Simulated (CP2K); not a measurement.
**C2H6S (dimethyl sulfide) at BLYP-D3(BJ)/DZVP-MOLOPT-SR-GTH (core potential)**

Aim: the vertical singlet–triplet gap of C2H6S (dimethyl sulfide) at BLYP-D3(BJ)/DZVP-MOLOPT-SR-GTH (core potential), from 2 runs. 

The calculation is run with CP2K 2026.2.

**The experiment to reproduce.**

NIST CCCBDB quotes, for the gas: dipole moment 1.5 D.

The results are compared with them further down.

**1. The molecule**

C2H6S: 9 atoms, total charge 0, spin state singlet. SMILES: `CSC`. The shape is that of a PBE0-D4/def2-TZVP optimisation.

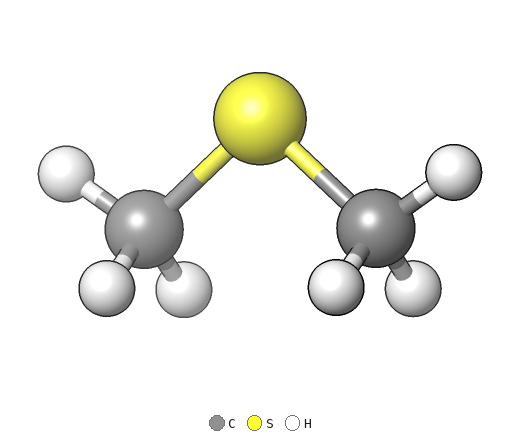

Viewed from a chosen angle; carbon grey, sulfur yellow, hydrogen white.

**2. The energy at BLYP-D3(BJ)/DZVP-MOLOPT-SR-GTH (core potential)**

Contents of molecule.inp:

```
&FORCE_EVAL
    METHOD Quickstep
    &DFT
        BASIS_SET_FILE_NAME BASIS_MOLOPT
        POTENTIAL_FILE_NAME GTH_POTENTIALS
        CHARGE 0
        MULTIPLICITY 1
        ! Quickstep
        &QS
            METHOD GPW
            EPS_DEFAULT 1.0E-10
        &END
        ! real-space grids
        &MGRID
            CUTOFF 400
            REL_CUTOFF 50
            NGRIDS 4
        &END
        ! no periodic images
        &POISSON
            PERIODIC NONE
            POISSON_SOLVER MULTIPOLE
        &END
        &SCF
            SCF_GUESS ATOMIC
            EPS_SCF 1.0E-06
            MAX_SCF 30
            &OT ON
                MINIMIZER CG
                PRECONDITIONER FULL_ALL
            &END
            &OUTER_SCF
                EPS_SCF 1.0E-06
                MAX_SCF 10
            &END
        &END
        ! exchange and correlation
        &XC
            &XC_FUNCTIONAL BLYP
            &END
            &VDW_POTENTIAL
                POTENTIAL_TYPE PAIR_POTENTIAL
                &PAIR_POTENTIAL
                    TYPE DFTD3(BJ)
                    PARAMETER_FILE_NAME dftd3.dat
                    REFERENCE_FUNCTIONAL BLYP
                    R_CUTOFF 15
                &END
            &END
        &END
        &PRINT
            &MOMENTS
                PERIODIC F
                REFERENCE COM
                MAX_MOMENT 1
            &END
            &MO_CUBES
                NLUMO 5
                NHOMO -1
                WRITE_CUBE F
            &END
            &HIRSHFELD OFF
            &END
        &END
    &END
    ! atoms, cell and kinds
    &SUBSYS
        ! box in angstrom
        &CELL
            ABC [angstrom] 9.7 10.5 10.2
            PERIODIC NONE
        &END
        &COORD
            C      4.474350     6.385500     4.399950
            S      5.775750     5.153200     4.296450
            C      5.471850     4.275200     5.832550
            H      3.487950     5.917800     4.425750
            H      4.544550     7.004600     3.505050
            H      4.601850     7.022700     5.277550
            H      4.474950     3.829800     5.842950
            H      6.212050     3.477300     5.899850
            H      5.588550     4.934800     6.694950
        &END
        &KIND C
            BASIS_SET DZVP-MOLOPT-SR-GTH-q4
            POTENTIAL GTH-BLYP-q4
        &END
        &KIND S
            BASIS_SET DZVP-MOLOPT-SR-GTH-q6
            POTENTIAL GTH-BLYP-q6
        &END
        &KIND H
            BASIS_SET DZVP-MOLOPT-SR-GTH-q1
            POTENTIAL GTH-BLYP-q1
        &END
    &END
&END

&GLOBAL
    PROJECT molecule
    RUN_TYPE ENERGY
    PRINT_LEVEL MEDIUM
&END
```

The run is started by

```bash
$ OMP_NUM_THREADS=1 cp2k.psmp -i molecule.inp > molecule.out 2>&1
```

Log, cut to the lines that bear on the results:

```text
CP2K| version string:                                       CP2K version 2026.2
[...]
 GLOBAL| Method name                                                        CP2K
[...]
 GLOBAL| Run type                                                         ENERGY
[...]
 DFT| Spin restricted Kohn-Sham (RKS) calculation                            RKS
 DFT| Multiplicity                                                             1
[...]
 DFT| Charge                                                                   0
[...]
 FUNCTIONAL| BECKE88:
 FUNCTIONAL| LYP:
[...]
 QS| Method:                                                                 GPW
[...]
 QS| Density cutoff [a.u.]:                                                200.0
[...]
 QS| Relative density cutoff [a.u.]:                                        25.0
[...]
                             - Atoms:                                          9
[...]
                             - Spherical basis functions:                     69
[...]
 Number of electrons:                                                         20
[...]
     1 OT CG       0.15E+00    0.8     0.24026703       -23.5855295760 -2.36E+01
[...]
    25 OT CG       0.71E-01    0.8     0.00000057       -25.0606031696 -2.70E-11
  *** SCF run converged in    25 steps ***
[...]
  Overlap energy of the core charge distribution:               0.00000176528823
  Self energy of the core charge distribution:                -59.34437544930918
  Core Hamiltonian energy:                                     16.97613031279581
  Hartree energy:                                              25.15325714215014
  Exchange-correlation energy:                                 -7.83328832250103
  Dispersion energy:                                           -0.01232861799924
  Total energy:                                               -25.06060316957527
[...]
                     Mulliken Population Analysis
 #  Atom  Element  Kind  Atomic population                           Net charge
       1     C        1          4.300906                             -0.300906
       2     S        2          5.828963                              0.171037
       3     C        1          4.301087                             -0.301087
       4     H        3          0.928487                              0.071513
       5     H        3          0.927165                              0.072835
       6     H        3          0.928768                              0.071232
       7     H        3          0.928701                              0.071299
       8     H        3          0.927240                              0.072760
       9     H        3          0.928682                              0.071318
 # Total charge                             20.000000                  0.000000
[...]
  Dipole moment [Debye]
    X= -0.8463655E+00 Y=  0.1866021E+00 Z=  0.8570036E+00  Total=      1.2188560
[...]
 HOMO - LUMO gap [eV] :    5.442917
 ENERGY| Total FORCE_EVAL ( QS ) energy [hartree]            -25.060603169575266
[...]
```

It took 33 s on 1 thread of Arm Neoverse V2, shared host; peak memory 0.82 GiB.

**3. The triplet**

Contents of mol.inp:

```
&GLOBAL
 PROJECT_NAME mol
 RUN_TYPE ENERGY
 PRINT_LEVEL MEDIUM
&END GLOBAL
&FORCE_EVAL
 METHOD QUICKSTEP
 &DFT
  BASIS_SET_FILE_NAME BASIS_MOLOPT
  POTENTIAL_FILE_NAME GTH_POTENTIALS
  CHARGE 0
  MULTIPLICITY 3
  UKS T
  &QS
   METHOD GPW
   EPS_DEFAULT 1.0E-10
  &END QS
  &MGRID
   CUTOFF 400
   REL_CUTOFF 50
   NGRIDS 4
  &END MGRID
  &POISSON
   PERIODIC NONE
   POISSON_SOLVER MULTIPOLE
  &END POISSON
  &SCF
   SCF_GUESS ATOMIC
   EPS_SCF 1.0E-06
   MAX_SCF 30
   &OT ON
    MINIMIZER DIIS
    PRECONDITIONER FULL_ALL
   &END OT
   &OUTER_SCF
    EPS_SCF 1.0E-06
    MAX_SCF 8
   &END OUTER_SCF
  &END SCF
  &XC
   &XC_FUNCTIONAL BLYP
   &END XC_FUNCTIONAL
   &VDW_POTENTIAL
    POTENTIAL_TYPE PAIR_POTENTIAL
    &PAIR_POTENTIAL
     TYPE DFTD3(BJ)
     PARAMETER_FILE_NAME dftd3.dat
     REFERENCE_FUNCTIONAL BLYP
     R_CUTOFF 15
    &END PAIR_POTENTIAL
   &END VDW_POTENTIAL
  &END XC
  &PRINT
   &MOMENTS
    PERIODIC F
    REFERENCE COM
    MAX_MOMENT 1
   &END MOMENTS
   &MO_CUBES
    NLUMO 5
    NHOMO -1
    WRITE_CUBE F
   &END MO_CUBES
   &HIRSHFELD OFF
   &END HIRSHFELD
  &END PRINT
 &END DFT
 &SUBSYS
  &CELL
   ABC [angstrom] 9.7 10.5 10.2
   PERIODIC NONE
  &END CELL
  &COORD
   C     -0.474900     1.046900    -0.732500
   S      0.826500    -0.185400    -0.836000
   C      0.522600    -1.063400     0.700100
   H     -1.461300     0.579200    -0.706700
   H     -0.404700     1.666000    -1.627400
   H     -0.347400     1.684100     0.145100
   H     -0.474300    -1.508800     0.710500
   H      1.262800    -1.861300     0.767400
   H      0.639300    -0.403800     1.562500
  &END COORD
  &TOPOLOGY
   &CENTER_COORDINATES
   &END CENTER_COORDINATES
  &END TOPOLOGY
  &KIND C
   BASIS_SET DZVP-MOLOPT-SR-GTH-q4
   POTENTIAL GTH-BLYP-q4
  &END KIND
  &KIND S
   BASIS_SET DZVP-MOLOPT-SR-GTH-q6
   POTENTIAL GTH-BLYP-q6
  &END KIND
  &KIND H
   BASIS_SET DZVP-MOLOPT-SR-GTH-q1
   POTENTIAL GTH-BLYP-q1
  &END KIND
 &END SUBSYS
&END FORCE_EVAL
```

The run is started by

```bash
$ OMP_NUM_THREADS=1 cp2k.psmp -i mol.inp -o mol.out
```

Log, cut to the lines that bear on the results:

```text
CP2K| version string:                                       CP2K version 2026.2
[...]
 GLOBAL| Method name                                                        CP2K
[...]
 GLOBAL| Run type                                                         ENERGY
[...]
 DFT| Spin unrestricted (spin-polarized) Kohn-Sham calculation               UKS
 DFT| Multiplicity                                                             3
[...]
 DFT| Charge                                                                   0
[...]
 FUNCTIONAL| BECKE88:
 FUNCTIONAL| LYP:
[...]
 QS| Method:                                                                 GPW
[...]
 QS| Density cutoff [a.u.]:                                                200.0
[...]
 QS| Relative density cutoff [a.u.]:                                        25.0
[...]
                             - Atoms:                                          9
[...]
                             - Spherical basis functions:                     69
[...]
 Number of electrons:                                                         11
[...]
     1 OT DIIS     0.15E+00    1.5     0.10586781       -23.3444187428 -2.33E+01
[...]
    12 OT DIIS     0.15E+00    1.7     0.00000060       -24.8714872503 -5.33E-10
  *** SCF run converged in    12 steps ***
[...]
  Overlap energy of the core charge distribution:               0.00000176528823
  Self energy of the core charge distribution:                -59.34437544930918
  Core Hamiltonian energy:                                     17.20078795308397
  Hartree energy:                                              25.13961976694826
  Exchange-correlation energy:                                 -7.85519266827224
  Dispersion energy:                                           -0.01232861799924
  Total energy:                                               -24.87148725026019
[...]
  Dipole moment [Debye]
    X= -0.7192617E+00 Y=  0.1567867E+00 Z=  0.7283061E+00  Total=      1.0355430
[...]
 HOMO - LUMO gap [eV] :    2.342768
 ENERGY| Total FORCE_EVAL ( QS ) energy [hartree]            -24.871487250260195
[...]
```

Wall time 72 s (1 thread of Arm Neoverse V2, shared host); peak memory 1 GiB.

**4. Results**

At BLYP-D3(BJ)/DZVP-MOLOPT-SR-GTH (core potential):

| quantity | value |
| --- | --- |
| singlet: total energy | -25.06060 Eh |
| singlet: dipole moment | 1.22 D |
| singlet: HOMO energy | -4.57 eV |
| singlet: LUMO energy | 0.87 eV |
| singlet: HOMO–LUMO gap | 5.44 eV |
| singlet: dispersion energy | -32.37 kJ/mol |
| triplet: total energy | -24.87149 Eh |
| triplet: dipole moment | 1.04 D |
| triplet: HOMO energy (highest over α and β) | 0.32 eV |
| triplet: dispersion energy | -32.37 kJ/mol |
| triplet: ⟨S²⟩ | 2.003 |
| vertical energy of the triplet above the singlet | 5.146 eV |

What this shows: At this shape the triplet lies 5.15 eV (119 kcal/mol) above the singlet. At BLYP-D3(BJ)/DZVP-MOLOPT-SR-GTH: Experiment gives 1.50 D for the dipole moment (NIST CCCBDB), so the computed value is 0.28 D (19 %) too low.
